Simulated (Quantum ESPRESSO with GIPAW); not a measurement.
## BaF2: NMR parameters from first principles

Wanted: NMR shieldings for each site of BaF2.

Method: DFT, PBEsol, plane-wave PAW (pslibrary 1.0.0 recipes), scalar-relativistic, GIPAW; a patched development version of the program, in Quantum ESPRESSO with GIPAW 8.0dev (patched build).

## 1. The starting structure

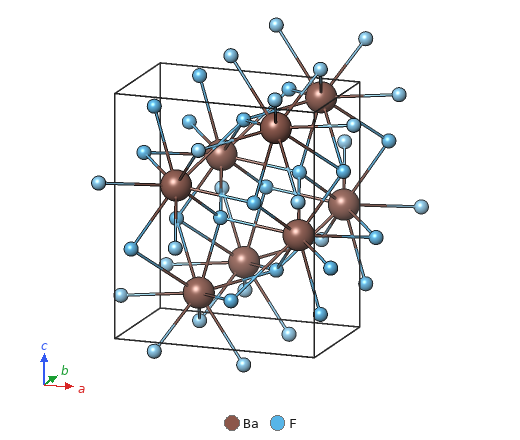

The cell as given, slightly off an axis (barium brown, fluorine blue). 1×2×1 cells are drawn. Some periodic images of atoms are drawn too.

The cell is a computed entry of the Materials Project; it need not be the form that is stable at ambient conditions.

This structure had its atoms relaxed beforehand (DFT, PBEsol, plane-wave PAW (pslibrary 1.0.0 recipes), Quantum ESPRESSO with GIPAW), starting from the database entry, since shieldings follow bond lengths closely.

## 2. The SCF step

GIPAW is a response on top of the ground state, so the wavefunctions come first. Their errors pass straight into the induced current, hence the tight threshold. No empty states are asked for: the response is solved without them. The mesh has a spacing of 0.32 Å⁻¹ at most. The PAW files were made with ld1.x from the pslibrary 1.0.0 recipes, with GIPAW reconstruction switched on (the recipe of F slightly mended, as the packaged one fails to give a sound file).

File scf.in:

```
&control
  calculation = 'scf'
  prefix = 'x'
  outdir = './tmp/'
  pseudo_dir = './'
/
&system
  ibrav = 0
  nat = 12
  ntyp = 2
  ecutwfc = 55
  ecutrho = 330
  nbnd = 48
/
&electrons
  conv_thr = 1.0d-10
  mixing_beta = 0.7
  electron_maxstep = 100
/
ATOMIC_SPECIES
  Ba 137.327 Ba.pbesol-spn-kjpaw_psl.1.0.0-gipaw.UPF
  F 18.998 F.pbesol-n-kjpaw_psl.1.0.0-gipaw.UPF
CELL_PARAMETERS angstrom
  6.71352662 0.00000000 0.00000000
  0.00000000 4.05260891 0.00000000
  0.00000000 0.00000000 7.97851119
ATOMIC_POSITIONS crystal
  Ba 0.74997123 0.75000000 0.38689907
  Ba 0.75002877 0.25000000 0.88689907
  Ba 0.25002877 0.25000000 0.61310093
  Ba 0.24997123 0.75000000 0.11310093
  F 0.52482004 0.25000000 0.16393713
  F 0.14049996 0.25000000 0.92800013
  F 0.85950004 0.75000000 0.07199987
  F 0.47517996 0.75000000 0.83606287
  F 0.35950004 0.75000000 0.42800013
  F 0.97517996 0.75000000 0.66393713
  F 0.64049996 0.25000000 0.57199987
  F 0.02482004 0.25000000 0.33606287
K_POINTS automatic
  3 5 3 0 0 0
```

The run is started by

```sh
$ mpirun -np 4 pw.x -nk 4 -in scf.in > scf.out
```

The log of the run:

```text
[...]
as large as its charge; the limit is 4.5
     Functions over the limit replaced by smooth ones with the moment of the charge, as mend_augmentation asks: 4
     This moves results (see INPUT_PW). Waves and levels in the save fit builds from 8.0dev_s219 on
     using ibrav=0 with symmetry is DISCOURAGED, use correct ibrav instead

     bravais-lattice index     =            0
     lattice parameter (alat)  =      12.6867  a.u.
     unit-cell volume          =    1464.8861 (a.u.)^3
     number of atoms/cell      =           12
     number of atomic types    =            2
     number of electrons       =        96.00
     number of Kohn-Sham states=           48
     kinetic-energy cutoff     =      55.0000  Ry
     charge density cutoff     =     330.0000  Ry
     scf convergence threshold =      1.0E-10
     mixing beta               =       0.7000
     number of iterations used =            8  plain     mixing
     Exchange-correlation= SLA-PW-PSX-PSC
                           (   1   4  10   8   0   0   0)
[...]
Ba               10.00   137.32700     Ba( 1.00)
     F                 7.00    18.99800     F ( 1.00)

      8 Sym. Ops., with inversion, found ( 6 have fractional translation)
[...]
number of k points=    12
[...]
Dense  grid:   148227 G-vectors     FFT dimensions: (  80,  48,  90)

     Smooth grid:    80637 G-vectors     FFT dimensions: (  60,  40,  72)

     Check: negative core charge=   -0.000002

     Initial potential from superposition of free atoms

     starting charge      95.9373, renormalised to      96.0000
     Starting wfcs are   52 randomized atomic wfcs

     Self-consistent Calculation

     iteration #  1     ecut=    55.00 Ry     beta= 0.70
     Davidson diagonalization with overlap
     ethr =  1.00E-02,  avg # of iterations =  2.0

     total energy              =   -2190.33003440 Ry
     estimated scf accuracy    <       1.58627615 Ry

     iteration #  2     ecut=    55.00 Ry     beta= 0.70
     Davidson diagonalization with overlap
     ethr =  1.65E-03,  avg # of iterations =  3.2

     total energy              =   -2190.74988959 Ry
     estimated scf accuracy    <       2.41218521 Ry

     iteration #  3     ecut=    55.00 Ry     beta= 0.70
     Davidson diagonalization with overlap
     ethr =  1.65E-03,  avg # of iterations =  2.1

     total energy              =   -2191.16285879 Ry
     estimated scf accuracy    <       0.02131417 Ry

[...]
total energy              =   -2191.18587137 Ry
[...]
iteration # 15     ecut=    55.00 Ry     beta= 0.70
     Davidson diagonalization with overlap
     ethr =  6.67E-13,  avg # of iterations =  3.0

     total energy              =   -2191.18587137 Ry
     estimated scf accuracy    <          1.6E-10 Ry

     iteration # 16     ecut=    55.00 Ry     beta= 0.70
     Davidson diagonalization with overlap
     ethr =  1.71E-13,  avg # of iterations =  2.0

     End of self-consistent calculation
     [one-electron energies left out]

!    total energy              =   -2191.18587137 Ry
     total all-electron energy =    -66655.207323 Ry
     estimated scf accuracy    <          4.1E-11 Ry

     The total energy is the sum of the following terms:
     one-electron contribution =    -181.02242525 Ry
     hartree contribution      =     154.56794765 Ry
     xc contribution           =    -156.89235706 Ry
     ewald contribution        =    -447.67646802 Ry
     one-center paw contrib.   =   -1560.16256868 Ry

     convergence has been achieved in  16 iterations
[...]
JOB DONE.
```

Elapsed: 57 s, on 4 MPI ranks of Arm Neoverse V2, shared host; peak memory 1.3 GiB; 3.8 min of CPU time.

It converged in 16 cycles to an estimated accuracy of 4e-11 Ry, on 12 irreducible k-points.

## 3. GIPAW: job nmr

The job finds the current that a weak uniform field induces (applied as a long wave, q_gipaw) and the field that this current makes at each nucleus. On atoms with p or d valence electrons much of the paramagnetic part arises close to the nucleus, where the PAW partial waves rebuild the true states. pawproj makes the reconstruction use the PAW data sets' own projectors.

File nmr.in:

```
&inputgipaw
  job = 'nmr'
  prefix = 'x'
  tmp_dir = './tmp/'
  restart_mode = 'from_scratch'
  verbosity = 'low'
  q_gipaw = 0.01
  spline_ps = .true.
  conv_threshold = 1.0d-11
  use_nmr_macroscopic_shape = .false.
  pawproj(1) = .true.
  pawproj(2) = .true.
/
```

The run is started by

```sh
$ mpirun -np 4 gipaw.x -in nmr.in > nmr.out
```

The log of the run:

```text
[banner, memory and clock lines left out]
[a note of our patched build left out]

     Parallelizing q-star over 1 images

     IMPORTANT: XC functional enforced from input :
     Exchange-correlation= PBESOL
                           (   1   4  10   8   0   0   0)
     Any further DFT definition will be discarded
     Please, verify this is what you really want

     In Ba.pbesol-spn-kjpaw_psl.1.0.0-gipaw.UPF the largest augmentation function (projectors 4 and 5, L = 2) is 20.3 times
     as large as its charge; the limit is 4.5
     Functions over the limit replaced by smooth ones with the moment of the charge, as in the saved run: 4

     Check: negative core charge=   -0.000002
[...]
projs nearly linearly dependent: l=0  n1,n2= 1, 2  s=  0.99040722
[...]
alpha_pv=     46.6780 eV

     spline_ps is .false., expect some extrapolation errors

     q-space interpolation up to    66.00 Rydberg

     GIPAW job: nmr
     NMR macroscopic correction: no
[...]
Computing the magnetic susceptibility     isolve=0    ethr=  0.1000E-10
     Starting from scratch
     k-point #    1 of    12      pool #  1    cpu time:       1.2
[...]
End of magnetic susceptibility calculation

     f-sum rule (1st term):
           -96.5322          0.0000          0.0000
             0.0000        -96.5302          0.0000
             0.0000          0.0000        -96.5359

     f-sum rule (2nd term):
            -1.7639          0.0000          0.0000
             0.0000         -1.7656          0.0000
             0.0000          0.0000         -1.7599

     f-sum rule (should be   -98.2784):
           -98.2961          0.0000          0.0000
             0.0000        -98.2958          0.0000
             0.0000          0.0000        -98.2958

[... susceptibilities left out ...]
     Contributions to the NMR chemical shifts: -------------------------------

     Macroscopic shape contribution in ppm:                    0.00
             0.0000          0.0000          0.0000
             0.0000          0.0000          0.0000
             0.0000          0.0000          0.0000

     Core contribution in ppm:

     Atom  1  Ba  pos: (  0.749971  0.452736  0.459800)  core sigma:        6128.20
     Atom  2  Ba  pos: (  0.750029  0.150912  1.054011)  core sigma:        6128.20
     Atom  3  Ba  pos: (  0.250029  0.150912  0.728623)  core sigma:        6128.20
     Atom  4  Ba  pos: (  0.249971  0.452736  0.134412)  core sigma:        6128.20
     Atom  5  F   pos: (  0.524820  0.150912  0.194827)  core sigma:         305.83
     Atom  6  F   pos: (  0.140500  0.150912  1.102857)  core sigma:         305.83
     Atom  7  F   pos: (  0.859500  0.452736  0.085566)  core sigma:         305.83
     Atom  8  F   pos: (  0.475180  0.452736  0.993597)  core sigma:         305.83
     Atom  9  F   pos: (  0.359500  0.452736  0.508645)  core sigma:         305.83
     Atom 10  F   pos: (  0.975180  0.452736  0.789038)  core sigma:         305.83
     Atom 11  F   pos: (  0.640500  0.150912  0.679778)  core sigma:         305.83
     Atom 12  F   pos: (  0.024820  0.150912  0.399385)  core sigma:         305.83

     Bare contribution in ppm:

     Atom  1  Ba  pos: (  0.749971  0.452736  0.459800)  bare sigma:         102.73
[...]
Atom  2  Ba  pos: (  0.750029  0.150912  1.054011)  bare sigma:         102.73
[...]
Atom  3  Ba  pos: (  0.250029  0.150912  0.728623)  bare sigma:         102.73
[...]
Atom  4  Ba  pos: (  0.249971  0.452736  0.134412)  bare sigma:         102.73
[...]
Atom  5  F   pos: (  0.524820  0.150912  0.194827)  bare sigma:          66.42
[...]
Atom  6  F   pos: (  0.140500  0.150912  1.102857)  bare sigma:          53.77
[...]
Atom  7  F   pos: (  0.859500  0.452736  0.085566)  bare sigma:          53.77
[...]
Atom  8  F   pos: (  0.475180  0.452736  0.993597)  bare sigma:          66.42
[...]
Atom  9  F   pos: (  0.359500  0.452736  0.508645)  bare sigma:          53.77
[...]
Atom 10  F   pos: (  0.975180  0.452736  0.789038)  bare sigma:          66.42
[...]
Atom 11  F   pos: (  0.640500  0.150912  0.679778)  bare sigma:          53.77
[...]
Atom 12  F   pos: (  0.024820  0.150912  0.399385)  bare sigma:          66.42
[...]
Diamagnetic contribution in ppm:

     Atom  1  Ba  pos: (  0.749971  0.452736  0.459800)  dia sigma:         -38.41
[...]
Atom  2  Ba  pos: (  0.750029  0.150912  1.054011)  dia sigma:         -38.41
[...]
Atom  3  Ba  pos: (  0.250029  0.150912  0.728623)  dia sigma:         -38.41
[...]
Atom  4  Ba  pos: (  0.249971  0.452736  0.134412)  dia sigma:         -38.41
[...]
Atom  5  F   pos: (  0.524820  0.150912  0.194827)  dia sigma:          42.83
[...]
Atom  6  F   pos: (  0.140500  0.150912  1.102857)  dia sigma:          43.03
[...]
Atom  7  F   pos: (  0.859500  0.452736  0.085566)  dia sigma:          43.03
[...]
Atom 11  F   pos: (  0.640500  0.150912  0.679778)  dia sigma:          43.03
[...]
Atom 12  F   pos: (  0.024820  0.150912  0.399385)  dia sigma:          42.83
[...]
Paramagnetic contribution in ppm:

     Atom  1  Ba  pos: (  0.749971  0.452736  0.459800)  para sigma:       -3411.86
[...]
Atom  2  Ba  pos: (  0.750029  0.150912  1.054011)  para sigma:       -3411.86
[...]
Atom  3  Ba  pos: (  0.250029  0.150912  0.728623)  para sigma:       -3411.86
[...]
Atom  4  Ba  pos: (  0.249971  0.452736  0.134412)  para sigma:       -3411.86
[...]
Atom  5  F   pos: (  0.524820  0.150912  0.194827)  para sigma:          76.52
[...]
Atom  6  F   pos: (  0.140500  0.150912  1.102857)  para sigma:          11.50
[...]
Atom  7  F   pos: (  0.859500  0.452736  0.085566)  para sigma:          11.50
[...]
Atom  8  F   pos: (  0.475180  0.452736  0.993597)  para sigma:          76.52
[...]
Atom  9  F   pos: (  0.359500  0.452736  0.508645)  para sigma:          11.50
[...]
Atom 10  F   pos: (  0.975180  0.452736  0.789038)  para sigma:          76.52
[...]
Atom 11  F   pos: (  0.640500  0.150912  0.679778)  para sigma:          11.50
[...]
Atom 12  F   pos: (  0.024820  0.150912  0.399385)  para sigma:          76.52
[...]
Paramagnetic US occ-occ contribution in ppm:

     Atom  1  Ba  pos: (  0.749971  0.452736  0.459800)  para_oo sigma:         -12.92
[...]
Atom  2  Ba  pos: (  0.750029  0.150912  1.054011)  para_oo sigma:         -12.92
[...]
Atom  3  Ba  pos: (  0.250029  0.150912  0.728623)  para_oo sigma:         -12.92
[...]
Atom  4  Ba  pos: (  0.249971  0.452736  0.134412)  para_oo sigma:         -12.92
[...]
Atom  5  F   pos: (  0.524820  0.150912  0.194827)  para_oo sigma:           1.25
[...]
Atom  6  F   pos: (  0.140500  0.150912  1.102857)  para_oo sigma:           1.65
[...]
Atom  7  F   pos: (  0.859500  0.452736  0.085566)  para_oo sigma:           1.65
[...]
Atom  8  F   pos: (  0.475180  0.452736  0.993597)  para_oo sigma:           1.25
[...]
Atom  9  F   pos: (  0.359500  0.452736  0.508645)  para_oo sigma:           1.65
[...]
Atom 10  F   pos: (  0.975180  0.452736  0.789038)  para_oo sigma:           1.25
[...]
Atom 11  F   pos: (  0.640500  0.150912  0.679778)  para_oo sigma:           1.65
[...]
Atom 12  F   pos: (  0.024820  0.150912  0.399385)  para_oo sigma:           1.25
[...]
Paramagnetic US L_R Q_R contribution in ppm:

     Atom  1  Ba  pos: (  0.749971  0.452736  0.459800)  para_lq sigma:        2399.78
[...]
Atom  2  Ba  pos: (  0.750029  0.150912  1.054011)  para_lq sigma:        2399.78
[...]
Atom  3  Ba  pos: (  0.250029  0.150912  0.728623)  para_lq sigma:        2399.78
[...]
Atom  4  Ba  pos: (  0.249971  0.452736  0.134412)  para_lq sigma:        2399.78
[...]
Atom  5  F   pos: (  0.524820  0.150912  0.194827)  para_lq sigma:        -317.18
[...]
Atom  6  F   pos: (  0.140500  0.150912  1.102857)  para_lq sigma:        -309.19
[...]
Atom  7  F   pos: (  0.859500  0.452736  0.085566)  para_lq sigma:        -309.19
[...]
Atom  8  F   pos: (  0.475180  0.452736  0.993597)  para_lq sigma:        -317.18
[...]
Atom  9  F   pos: (  0.359500  0.452736  0.508645)  para_lq sigma:        -309.19
[...]
Atom 10  F   pos: (  0.975180  0.452736  0.789038)  para_lq sigma:        -317.18
[...]
Atom 11  F   pos: (  0.640500  0.150912  0.679778)  para_lq sigma:        -309.19
[...]
Atom 12  F   pos: (  0.024820  0.150912  0.399385)  para_lq sigma:        -317.18
[...]
Total NMR chemical shifts in ppm: ---------------------------------------
     (adopting the Simpson convention for anisotropy and asymmetry)-----------

     Atom  1  Ba  pos: (  0.749971  0.452736  0.459800)  Total sigma:        5167.53
          5152.3097          0.0000        -61.8342
             0.0000       5132.2655          0.0000
           -66.7763         -0.0000       5218.0263

     Ba      1    anisotropy:    134.77    eta:    0.2149
[...]
Atom  2  Ba  pos: (  0.750029  0.150912  1.054011)  Total sigma:        5167.53
[... its tensor is left out ...]
     Atom  3  Ba  pos: (  0.250029  0.150912  0.728623)  Total sigma:        5167.53
[... its tensor is left out ...]
     Atom  4  Ba  pos: (  0.249971  0.452736  0.134412)  Total sigma:        5167.53
[... its tensor is left out ...]
     Atom  5  F   pos: (  0.524820  0.150912  0.194827)  Total sigma:         175.67
           201.5217          0.0000        -13.4156
             0.0000        189.5963          0.0000
           -15.0117         -0.0000        135.8925

     F       5    anisotropy:    -64.09    eta:    0.3481
[...]
Atom  6  F   pos: (  0.140500  0.150912  1.102857)  Total sigma:         106.58
            73.6129         -0.0000         19.9804
             0.0000         93.3812         -0.0000
            20.2819         -0.0000        152.7506

     F       6    anisotropy:     76.49    eta:    0.4823
[...]
Atom  7  F   pos: (  0.859500  0.452736  0.085566)  Total sigma:         106.58
[... its tensor is left out ...]
     Atom  8  F   pos: (  0.475180  0.452736  0.993597)  Total sigma:         175.67
[... its tensor is left out ...]
     Atom  9  F   pos: (  0.359500  0.452736  0.508645)  Total sigma:         106.58
[... its tensor is left out ...]
     Atom 10  F   pos: (  0.975180  0.452736  0.789038)  Total sigma:         175.67
[... its tensor is left out ...]
     Atom 11  F   pos: (  0.640500  0.150912  0.679778)  Total sigma:         106.58
[... its tensor is left out ...]
     Atom 12  F   pos: (  0.024820  0.150912  0.399385)  Total sigma:         175.67
[... its tensor is left out ...]
```

It took 10 min on 4 MPI ranks; peak memory 0.71 GiB; 41 min of CPU time.

The f-sum rule is met to 0.018 of 98.3 (0.02 %). Converged shieldings require that this miss be small, but a small miss does not prove them. This build smooths some augmentation functions of the files as it reads them, which, it says, moves results; by how much was not measured here.

From the symmetric part of each tensor, with principal values σ11 ≤ σ22 ≤ σ33: σ_iso is their mean, the span is σ33 − σ11 and the skew 3(σ_iso − σ22)/span. (gipaw.x prints an anisotropy in another convention.)

```csv
site,atom no.,atoms in cell,σ_iso (ppm),span (ppm),skew
Ba,1,4,5168,144,0.73
F(1),5,4,175.7,71.5,-0.58
F(2),6,4,106.6,88.8,0.45
```

The macroscopic shape term is switched off. For a spherical sample the valence susceptibility of this run would add about 10 ppm to every site, a rough estimate, since the susceptibility converges slowly and lacks part of the PAW terms. Differences within the crystal don't depend on it, but shieldings of different compounds can't be compared to better than a few ppm without it.

In this run the largest span among the lighter atoms is that of F(2) (site symmetry m), with principal values 68.8, 93.4 and 157.6 ppm.

How the isotropic values are made up (ppm). The core part is that of the free atom's core; bare is the current of the smooth valence states; the last two are what the PAW spheres add to the diamagnetic and the paramagnetic current:

```csv
site,core,bare,"reconstruction, dia","reconstruction, para"
Ba,6128.2,102.7,-38.4,-1025.0
F(1),305.8,66.4,42.8,-239.4
F(2),305.8,53.8,43.0,-296.0
```

137Ba also has a quadrupolar coupling here. It is not given: on PAW files the efg job of this gipaw.x leaves out the augmentation charge of neighbouring atoms and can miss by tens of per cent.

## 4. From shieldings to shifts

A shielding is counted from the bare nucleus and a shift from a reference compound, with the opposite sign. A fitted line does better than one reference, as its slope takes up part of the functional's error.

Reference lines, from the same functional and files: 19F: δ = (81.4 − σ) / 1.311, zero at CFCl3, fitted to 13 measured values, from BaLiF3, CdF2, InF3, K3YF6, KF, LiF, MgF2, NaF and YF3 and others, with a scatter of 4.9 ppm r.m.s. (this compound left out) (CaF2 and ScF3 fall off this line, as semilocal functionals put their cations' empty d or f shells too low, and are left out), on σ without the shape term. Kinds of site that fitted badly were split off after the misses were seen, so the scatter is that of the points kept.

Covalently bonded atoms count as neighbours within 1.18 times the sum of their radii. Otherwise a cation's neighbours lie within 1.2 times its shortest bond (1.3 for large cations, each anion's radius taken off where they differ), and an anion's are the cations that count it.

```csv
site,atom no.,atoms in cell,surroundings,bonds (Å),δ_iso (ppm)
Ba,1,4,BaF9,2.61 to 3.09,-
F(1),5,4,bound to Ba5,2.68 to 3.09,-71.9
F(2),6,4,bound to Ba4,2.61 to 2.64,-19.2
```

By surroundings the F shifts are 5-coordinate: -71.9; 4-coordinate: -19.2 ppm.

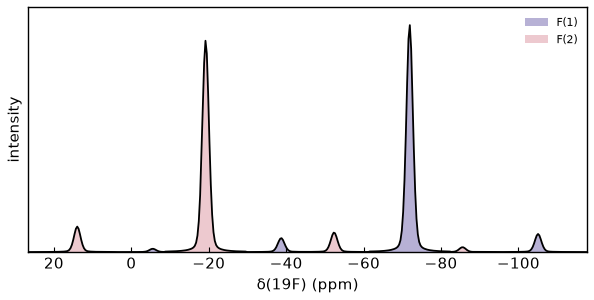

Simulated spectrum: 19F MAS at 25 kHz, 18.8 T (753.5 MHz), lines broadened by 2 ppm; rigid lattice, with dipolar and J couplings left out. Lines over 1.5 % of the strongest (ppm: area): 14.0: 0.11, -19.2: 0.93, -38.7: 0.06, -52.4: 0.09, -71.9: 1.00, -85.6: 0.02, -105.1: 0.08. Spinning sidebands lie 33.2 ppm apart.

At this broadening the 2 isotropic lines are resolved; in a real sample the residual dipolar coupling among these abundant spins may hide that.

## 5. Results

```yaml
19f_shift: -19.2, -71.9 ppm
137ba_shielding_without_shape_term: 5168 ppm
```

**Reading.** 19F has 2 sites, in the ratio 1:1: F(2) (bound to Ba4) at a shift of -19.2 and F(1) (bound to Ba5) at a shift of -71.9 ppm. No sound run at another cutoff or mesh is at hand, so convergence rests on the f-sum rule and on experience with these files. Spin-orbit coupling is missing, which matters for Ba. The scalar-relativistic files are used with non-relativistic response operators, which weighs most on the heavy atoms' own shieldings. This build of gipaw.x prints that it is not audited and that its numbers are no references by themselves. It also reports spline_ps as false although the input sets it; why was not traced.

[Banner, clock, file and message-heading lines were taken out of the pw.x and gipaw.x logs.]

[Logs are printed without paths, hosts, clocks, repeated set-up lines and the standing remarks that a program may print on its own settings, such as how far it seeks lower states.]

[Hosts, paths, dates, database ids (printed as entryN), source tags and the programs' standing remarks are cut or masked in the printed files.]

[Where no reference line passes its bar on scatter, no shift is given, so a measured shift of this compound may stand uncompared.]
